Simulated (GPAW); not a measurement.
```
Cl Na
1.0
     3.40619    0.00000    0.00000
     0.00000    3.40619    0.00000
     0.00000    0.00000    3.40619
Cl Na
1 1
Direct
  0.50000 0.50000 0.50000
  0.00000 0.00000 0.00000
```

Space group Pm-3m; a structure from a database of computed crystals, not necessarily the ambient phase.

Level of theory: GPAW Kohn-Sham DFT of a periodic cell, LDA, GPAW PAW data sets (gpaw-data 1.2.1) in GPAW.

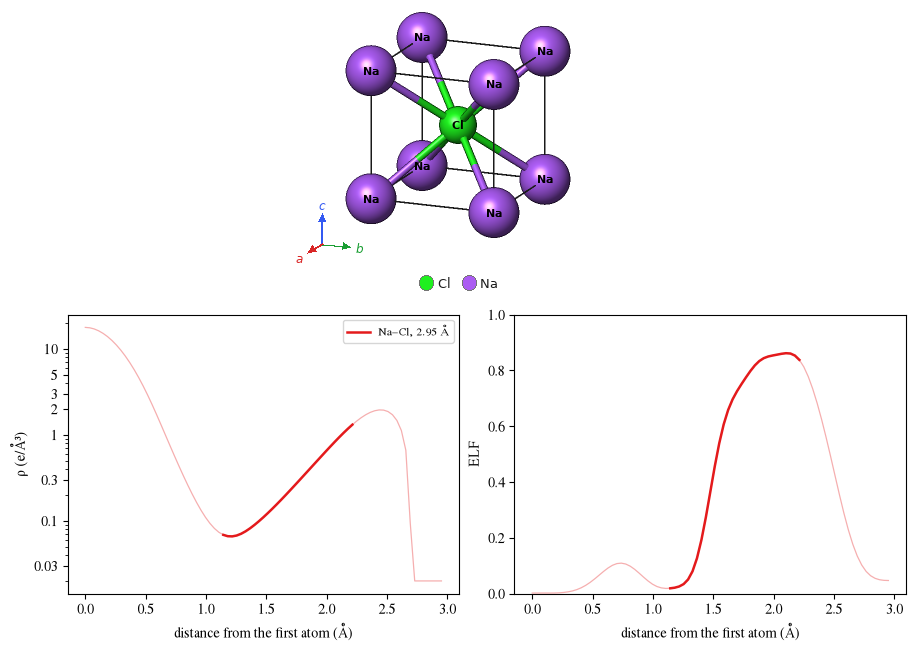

NaCl. Valence electron density and ELF along straight lines between neighbouring atoms. Thin, pale parts lie inside the atomic spheres. The structure is drawn too.

Core electrons are frozen (PAW), and the valence fields are smoothed inside the atomic spheres.

What kind of bonding do the profiles show?

Na–Cl (2.95 Å): ρ is about 0.11 e/Å³ halfway, with its minimum of 0.07 e/Å³ about 1.2 Å from Na; the ELF peaks at about 0.85 in the valence shell of Cl, 0.8 Å from its nucleus, and is about 0.35 at the midpoint (an ionic contact with no shared pair).

Time and hardware: the GPAW run behind this (2 atoms in its input) needed 59 s (wall time) on one thread of Intel Xeon Platinum 8488C (Sapphire Rapids). The host was shared, so the time is rough.
